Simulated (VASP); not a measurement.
# VASP on NiSb (Breithauptite): levels and jobs varied, part 3 of 3

Several runs on NiSb (Breithauptite), each with its own level, job or cell. Left out of this account: 1 further run (bands with PBE + U + SOC: it ended without a result to show). The start is a cell from a database of measured crystal structures.

VASP 6.6.1, plane waves and PAW; the level of theory is named at each step.

Still holding for the runs below: The k-mesh is coarse for a metal.

So far, pressure (GPa): step 2 (reference run, PBE) 3.48; step 3 (total energy, forces and stress (RPBE, atoms displaced)) 6.86; step 4 (total energy, forces and stress (PBEsol + D3 + U, through ASE), PBEsol with D3, DFT+U) -12.6.

The database entry behind the starting cell differs from later determinations by our own check (c about 0.3 % short), so it need not match the best structure at ambient conditions.

**5. Total energy, forces and stress (PBE + SOC, through ASE)**

This step: PBE, spin-orbit coupling, spin-polarised from an antiferromagnetic start; plane waves and PAW (Sb, Ni_pv) (VASP 6.6.1).

A single point gives energy, forces and stress at these settings. Spin-orbit coupling needs spinors and the noncollinear program, where each band holds one electron.

run.py reads:

```python
import numpy as np
from ase.calculators.vasp import Vasp
from ase import Atoms
from ase.dft.bandgap import bandgap

atoms = Atoms(['Sb', 'Sb', 'Ni', 'Ni'],
              cell=[[3.928, 0.0, 0.0], [-1.964, 3.40174779, 0.0], [0.0, 0.0, 5.12]],
              scaled_positions=[[0.66666667, 0.33333333, 0.75], [0.33333333, 0.66666667, 0.25], [0.0, 0.0, 0.5], [0.0, 0.0, 0.0]],
              pbc=True)

calc = Vasp(
    xc='pbe',
    pp='PBE',
    prec='Accurate',
    encut=480,
    ediff=1e-06,
    nelm=100,
    ismear=0,
    sigma=0.05,
    lreal=False,
    algo='Normal',
    lnoncollinear=True,
    nbands=54,
    gga_compat=False,
    lasph=True,
    lsorbit=True,
    lorbmom=True,
    isym=-1,
    lmaxmix=4,
    lorbit=11,
    lwave=False,
    lcharg=False,
    kpar=2,
    isif=2,
    pp_version='64',
    setups={'Sb': '', 'Ni': '_pv'},
    kpts=(5, 5, 3),
    gamma=True,
    txt='vasp.out',
    custom={'MAGMOM': '0 0 0 0 0 0 0.577 0.577 0.577 -0.577 -0.577 -0.577'},
)
atoms.calc = calc

print("energy (eV):", round(atoms.get_potential_energy(), 6))
print("Fermi level (eV):", round(calc.get_fermi_level(), 4))
print("forces (eV/A):")
print(np.round(atoms.get_forces(), 4))
print("stress (GPa, Voigt, tension positive):", np.round(atoms.get_stress() * 160.21766, 3))
gap, p1, p2 = bandgap(calc, direct=False)
print("gap on the mesh (eV):", round(gap, 4))
```

The projector-augmented-wave data sets are Sb and Ni_pv (PBE family, release 64).

The run is started by

```bash
export ASE_VASP_COMMAND="mpirun -np 2 vasp_ncl"
python run.py
```

What it wrote:

```text
energy (eV): -20.491833
Fermi level (eV): 9.592
forces (eV/A):
[[-0.  0. -0.]
 [ 0. -0.  0.]
 [-0. -0. -0.]
 [ 0.  0.  0.]]
stress (GPa, Voigt, tension positive): [-3.646 -3.645 -1.994 -0.    -0.     0.   ]
gap on the mesh (eV): 0.0
```

Wall time 6.2 min (2 MPI ranks of Intel Xeon Platinum 8488C (Sapphire Rapids), shared host); peak memory 1.1 GiB; 12 min of CPU time.

ASE turned this into the INCAR:

```
ENCUT = 480.000000
SIGMA = 0.050000
EDIFF = 1.00e-06
ALGO = Normal
GGA = PE
PREC = Accurate
ISIF = 2
ISMEAR = 0
ISYM = -1
KPAR = 2
LMAXMIX = 4
LORBIT = 11
NBANDS = 54
NELM = 100
LASPH = .TRUE.
LCHARG = .FALSE.
LWAVE = .FALSE.
LSORBIT = .TRUE.
LNONCOLLINEAR = .TRUE.
GGA_COMPAT = .FALSE.
LORBMOM = .TRUE.
LREAL = .FALSE.
MAGMOM = 0 0 0 0 0 0 0.577 0.577 0.577 -0.577 -0.577 -0.577  # <Custom ASE key>
```

The KPOINTS that ASE wrote:

```
KPOINTS created by Atomic Simulation Environment
0
Gamma
5 5 3
0 0 0
```

VASP's own log, vasp.out:

```text
[... set-up lines as in an earlier step ...]
 entering main loop
       N       E                     dE             d eps       ncg     rms          rms(c)
DAV:   1     0.438990864132E+03    0.43899E+03   -0.23922E+04 10444   0.158E+03
DAV:   2     0.104160456375E+02   -0.42857E+03   -0.41261E+03  8688   0.493E+02
DAV:   3    -0.204586159804E+02   -0.30875E+02   -0.29298E+02  9310   0.147E+02
DAV:   4    -0.216664687373E+02   -0.12079E+01   -0.11991E+01  9118   0.277E+01
DAV:   5    -0.217026513124E+02   -0.36183E-01   -0.36167E-01  9592   0.510E+00    0.156E+01
DAV:   6    -0.253326675348E+02   -0.36300E+01   -0.33574E+01  9272   0.892E+01    0.246E+01
DAV:   7    -0.205214900926E+02    0.48112E+01   -0.11433E+01  9280   0.591E+01    0.528E+00
DAV:   8    -0.205317568978E+02   -0.10267E-01   -0.17394E+00 10602   0.122E+01    0.268E+00
DAV:   9    -0.204894730660E+02    0.42284E-01   -0.19625E-01  9334   0.625E+00    0.761E-01
DAV:  10    -0.204921751967E+02   -0.27021E-02   -0.13491E-02  8806   0.189E+00    0.462E-01
DAV:  11    -0.204923510663E+02   -0.17587E-03   -0.24553E-03 11208   0.130E+00    0.310E-01
DAV:  12    -0.204924545800E+02   -0.10351E-03   -0.33812E-03 10092   0.164E+00    0.278E-01
DAV:  13    -0.204920603311E+02    0.39425E-03   -0.14178E-03  9606   0.104E+00    0.865E-02
DAV:  14    -0.204920782666E+02   -0.17935E-04   -0.32984E-04  9004   0.239E-01    0.297E-02
DAV:  15    -0.204920779825E+02    0.28401E-06   -0.22026E-05 10740   0.786E-02    0.102E-02
DAV:  16    -0.204920783747E+02   -0.39211E-06   -0.36309E-06  8730   0.327E-02
   1 F= -.20492078E+02 E0= -.20491833E+02  d E =-.490196E-03  mag=     0.0000     0.0000     0.0000
```

From OUTCAR (step 5):

```text
   k-points           NKPTS =     75   k-points in BZ     NKDIM =     75   number of bands    NBANDS=     54

   ENCUT  =  480.0 eV  35.28 Ry    5.94 a.u.   7.02  7.02  9.15*2*pi/ulx,y,z

   NELECT =      42.0000    total number of electrons

 E-fermi :   9.5920

 k-point     1 :       0.0000    0.0000    0.0000
  band No.  band energies     occupation
    ...
     34       8.2047      1.00000
     35       8.2912      1.00000
     36       8.2912      1.00000
     37       9.5485      0.89098
     38       9.5485      0.89068
     39       9.8808      0.00000
     40       9.8808      0.00000
     41      10.3856      0.00000
     42      10.3857      0.00000
     43      11.9611      0.00000
    ...

  Total        1.5566895      1.5565235      0.8513983     -0.0001093      0.0000154      0.0000362
  in kB       36.4560013     36.4521123     19.9388369     -0.0025599      0.0003605      0.0008489
  external PRESSURE =      30.9489835 kB  Pullay stress =       0.0000000 kB

 POSITION                                       TOTAL-FORCE (eV/Angst)
 -----------------------------------------------------------------------------------
      1.96400      1.13392      3.84000        -0.000001      0.000000     -0.000040
     -0.00000      2.26783      1.28000         0.000002     -0.000001      0.000039
      0.00000      0.00000      2.56000        -0.000001     -0.000001     -0.000001
      0.00000      0.00000      0.00000         0.000000      0.000002      0.000002
 -----------------------------------------------------------------------------------
    total drift:                               -0.000002      0.000002      0.000002

  FREE ENERGIE OF THE ION-ELECTRON SYSTEM (eV)
  ---------------------------------------------------
  free  energy   TOTEN  =       -20.4920783747 eV

  energy  without entropy=      -20.4915881786  energy(sigma->0) =      -20.49183328

 orbital moment (x)

 # of ion     p       d       tot
 ----------------------------------------
  1        -0.000   0.000   0.000
  2        -0.000   0.000   0.000
  3         0.000   0.000   0.000
  4        -0.000   0.000   0.000
 ----------------------------------------
           -0.000   0.000   0.000

 orbital moment (y)

 orbital moment (z)

 # of ion     p       d       tot
 ----------------------------------------
  1        -0.000   0.000   0.000
  2        -0.000   0.000   0.000
  3         0.000   0.000   0.000
  4         0.000   0.000   0.000
 ----------------------------------------
            0.000   0.000   0.000

 Spin-Orbit-Coupling matrix elements
 Ion:    1  E_soc:     -0.1137705
 Ion:    2  E_soc:     -0.1137705
 Ion:    3  E_soc:     -0.0580816
 Ion:    4  E_soc:     -0.0580835

 magnetization (x)
# of ion       s       p       d       tot
------------------------------------------
    1       -0.000  -0.000  -0.000  -0.000
    2       -0.000  -0.000  -0.000  -0.000
    3        0.000   0.000   0.000   0.000
    4       -0.000  -0.000  -0.000  -0.000
--------------------------------------------------
tot         -0.000  -0.000   0.000   0.000

 magnetization (y)
# of ion       s       p       d       tot
------------------------------------------
    1       -0.000  -0.000  -0.000  -0.000
    2        0.000  -0.000  -0.000  -0.000
    3        0.000   0.000   0.000   0.000
    4       -0.000  -0.000   0.000  -0.000
--------------------------------------------------
tot         -0.000  -0.000   0.000   0.000

 magnetization (z)
# of ion       s       p       d       tot
------------------------------------------
    1       -0.000  -0.000  -0.000  -0.000
    2       -0.000  -0.000  -0.000  -0.000
    3        0.000   0.000   0.000   0.000
    4       -0.000  -0.000   0.000  -0.000
--------------------------------------------------
tot         -0.000  -0.000   0.000   0.000

[... 12 further parts left out ...]
```

The magnetic state follows from one typed start and may not be the lowest. LASPH is switched on together with spin-orbit coupling, so the change from the scalar run holds both. At this level the cell is under a pressure of 3.1 GPa, so at these settings it is away from equilibrium.

This step gave:

| Quantity | Value |
| --- | --- |
| SCF cycles | 16 |
| electrons | 42 |
| bands | 54 |
| irreducible k-points | 75 |
| free energy (TOTEN) | -20.49 eV |
| energy at zero smearing | -20.49 eV |
| Fermi energy | 9.592 eV |
| pressure | 3.095 GPa |

The spin moment in the PAW sphere vanishes on all atoms.

The orbital moment vanishes on all atoms.

On-site spin-orbit energy by atom:

```
atom  on-site spin-orbit energy (eV)
 Sb1                          -0.114
 Sb2                          -0.114
 Ni3                          -0.058
 Ni4                          -0.058
```

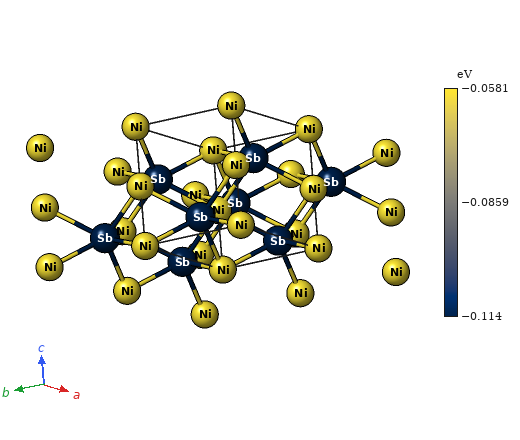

Atoms coloured by on-site spin-orbit energy. Bonds to atoms that aren't drawn are left out. 2×2×1 cells are drawn. Some periodic images of atoms are drawn too.

The pressure is 3.09 GPa and the largest force 0.000 eV/Å, so the cell is not at a minimum at these settings.

**6. Outcome**

```json
{"pressure (PBE, 8×8×5 mesh, ferromagnetic start)": "3.48 GPa (xx, yy, zz: 3.67, 3.67, 3.11)", "moment of the cell (PBE, 8×8×5 mesh, ferromagnetic start)": "0 μB", "pressure (RPBE, 6×6×4 mesh, atoms displaced, ferromagnetic start)": "6.86 GPa", "moment of the cell (RPBE, 6×6×4 mesh, atoms displaced, ferromagnetic start)": "0 μB", "pressure (PBEsol + D3 + U, 6×6×4 mesh, ferromagnetic start)": "-12.6 GPa (xx, yy, zz: -13.08, -13.08, -11.75)", "moment of the cell (PBEsol + D3 + U, 6×6×4 mesh, ferromagnetic start)": "0.0374 μB", "pressure (PBE + SOC, 5×5×3 mesh, antiferromagnetic start)": "3.09 GPa (xx, yy, zz: 3.65, 3.65, 1.99)"}
```

In words: Total energies from different functionals or data sets have different zeros and can't be compared. Total energy, forces and stress (PBE + SOC, through ASE): Of the on-site spin-orbit energy by atom, the largest in size is -0.114 eV, on Sb1; means by element: Sb -0.114, Ni -0.058. The k-sampling is coarse for a metal, so the Fermi level, moments, pressures and the shape of the cell carry errors. Only the typed magnetic starts were tried, so the magnetic ground state may differ and with it the other results. In such a metal, moments, volume and the states at the Fermi level hinge on the chosen U. No search among competing phases was made, and a listed structure need not be the one stable at ambient conditions. All values are for a static lattice at zero temperature.

[Lines on the potential files, build, host, timing and source positions are cut from VASP's logs without a mark.]

[Logs are printed without paths, hosts, clocks, repeated set-up lines and the standing remarks that a program may print on its own settings, such as how far it seeks lower states.]

[Hosts, paths, dates, database ids (printed as entryN), source tags and the programs' standing remarks are cut or masked in the printed files.]

[A measured line is paired with the nearest computed mode of its activity, which favours agreement.]

[In band tables of VASP the shares of atoms and orbitals are scaled to a sum of 1 inside the atoms' spheres.]
